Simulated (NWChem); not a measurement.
**ClF (SMILES FCl): r2SCAN/cc-pVTZ**

Aim: the energy change on altering one bond length of ClF at r2SCAN/cc-pVTZ, from 2 runs. 

The calculation is run with NWChem 7.3.0.

4 further runs of the same task are left out: 2 that didn't finish, 2 set aside as unsound or not needed.

**Experimental background.**

NIST CCCBDB quotes, for the gas: dipole moment 0.88 D.

How close the calculation comes is told below.

## (1) The structure to begin with

ClF has 2 atoms, charge 0, and is taken as a singlet. SMILES: `FCl`. Geometry: relaxed at PBE0-D4/def2-TZVP.

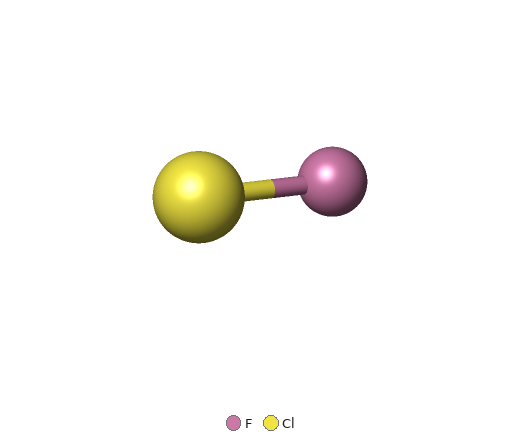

The structure, seen from a chosen angle (fluorine pink, chlorine yellow).

## (2) Energy and gradient at r2SCAN/cc-pVTZ

File clf.xyz:

```xyz
2

F      0.000000     0.000000     0.031290
Cl     0.000000     0.000000     1.650960
```

File clf.nw:

```
echo
start clf
memory 2200 mb
charge 0
geometry units angstroms noautosym nocenter noautoz
   load format xyz clf.xyz
end
basis spherical bse
   F library cc-pVTZ
   Cl library cc-pVTZ
end
dft
   xc r2scan
   grid xfine
   convergence energy 1e-08
   maxiter 100
   mulliken
   noprint "final vectors analysis"
end
task dft gradient
```

Started as:

```sh
$ nwchem clf.nw > clf.out
```

Standard output, cut to the lines that bear on the results:

```text
[...]
          Wavefunction type:  closed shell.
          No. of atoms     :     2
          No. of electrons :    26
[...]
          Charge           :     0
          Spin multiplicity:     1
[...]
          AO basis - number of functions:    64
[...]
              XC Information
              --------------
                      r^2SCAN Method XC Functional
               r^2SCAN metaGGA Exchange Functional  1.000
                     r^2SCAN Correlation Potential  1.000
[...]
 d= 0,ls=0.0,diis     1   -559.9089785278 -6.10D+02  7.23D-03  4.76D-01     3.1
[...]
 d= 0,ls=0.0,diis     8   -559.9410221669 -4.48D-09  1.84D-06  5.42D-08    16.6
         Total DFT energy =     -559.941022166894
      One electron energy =     -873.594224325509
           Coulomb energy =      302.246171120614
    Exchange-Corr. energy =      -38.581003004090
 Nuclear repulsion energy =       49.988034042091
[...]
      Total Density - Mulliken Population Analysis
     ---------------------------------------------
    Atom       Charge   Shell Charges
 -----------   ------   -------------------------------------------------------
    1 F    9     9.18   1.94  0.29  1.07  0.65  1.55  2.35  1.32  0.00  0.02  0.00
    2 Cl  17    16.82   2.00  1.85  0.22  1.24  0.66  5.81  1.09  2.71  1.12  0.03  0.08  0.01
[...]
  wavefunction    = closed shell
                         DFT ENERGY GRADIENTS
    atom               coordinates                        gradient
                 x          y          z           x          y          z
   1 F       0.000000   0.000000   0.059130   -0.000000  -0.000000   0.013332
   2 Cl      0.000000   0.000000   3.119862    0.000000   0.000000  -0.013332
[...]
```

Wall time 26 s (1 thread of Intel Xeon Platinum 8375C at 2.90GHz (Ice Lake), shared host); peak memory 0.12 GiB.

## (3) The distorted shape: a single-point energy at r2SCAN/cc-pVTZ

File run.py:

```python
from ase import Atoms
from ase.calculators.nwchem import NWChem

mol = Atoms('FCl', positions=[
    [-0.000000, -0.000000, -0.454640],
    [0.000000, 0.000000, 1.650960],
])

calc = NWChem(
    label='mymol',
    theory='dft',
    memory='2200 mb',
    basis='cc-pVTZ',
    basispar='spherical bse',
    dft={'xc': 'r2scan', 'mult': '1', 'grid': 'xfine', 'convergence': 'energy 1e-08', 'iterations': '100', 'mulliken': None, 'print': 'low'},
    task='energy',
)
mol.calc = calc

print("Total energy (eV):", round(mol.get_potential_energy(), 6))
```

Started as:

```sh
$ export ASE_NWCHEM_COMMAND="nwchem PREFIX.nwi > PREFIX.nwo"
$ python run.py
```

Standard output:

```text
Total energy (eV): -15235.340235
```

The calculator wrote mymol.nwi:

```
title "mymol"

permanent_dir mymol

scratch_dir mymol

start mymol

geometry units angstrom nocenter noautosym noautoz
  F  -0.0000000000000000e+00 -0.0000000000000000e+00 -4.5463999999999999e-01
  Cl 0.0000000000000000e+00 0.0000000000000000e+00 1.6509600000000000e+00
end

memory 2200 mb

basis spherical bse noprint
   * library cc-pVTZ
end

dft
  xc r2scan
  mult 1
  grid xfine
  convergence energy 1e-08
  iterations 100
  mulliken
  print low
end

task dft energy
```

mymol.nwo, cut to the lines that bear on the results:

```text
[...]
 d= 0,ls=0.0,diis     1   -559.8118911331 -5.98D+02  1.95D-02  6.35D-01     2.7
[...]
 d= 0,ls=0.5,diis    34   -559.8884312989 -8.51D-09  4.84D-07  7.53D-08    57.2
         Total DFT energy =     -559.888431303727
      One electron energy =     -850.640425818245
           Coulomb energy =      290.734334582951
    Exchange-Corr. energy =      -38.434144350801
 Nuclear repulsion energy =       38.451804282368
[...]
      Total Density - Mulliken Population Analysis
     ---------------------------------------------
    Atom       Charge   Shell Charges
 -----------   ------   -------------------------------------------------------
    1 F    9     9.19   1.94  0.29  1.07  0.68  1.53  2.25  1.42  0.00  0.00  0.00
    2 Cl  17    16.81   2.00  1.85  0.23  1.25  0.66  5.81  1.07  2.68  1.22  0.00  0.02  0.00
[...]
```

It took 60 s on 1 thread of Intel Xeon Platinum 8375C at 2.90GHz (Ice Lake), shared host; peak memory 0.12 GiB.

## (4) What came out

Level: r2SCAN/cc-pVTZ.

| quantity | value |
| --- | --- |
| first shape: total energy | -559.94102 Eh |
| first shape: dipole moment | 0.79 D |
| first shape: largest force on an atom | 0.686 eV/Å |
| distorted shape: total energy | -559.88843 Eh |
| energy change with the F1–Cl2 bond stretched from 1.620 to 2.106 Å | 1.431 eV |

With the F1–Cl2 bond stretched from 1.620 to 2.106 Å the energy rises by 1.43 eV (33 kcal/mol). The first shape isn't relaxed at this level, so the change isn't measured from a minimum. The largest force (first shape) is 0.69 eV/Å: the shape isn't a stationary point for this species at this level. The measured dipole moment is 0.88 D (NIST CCCBDB); the computed value is 0.09 D (11 %) too low.
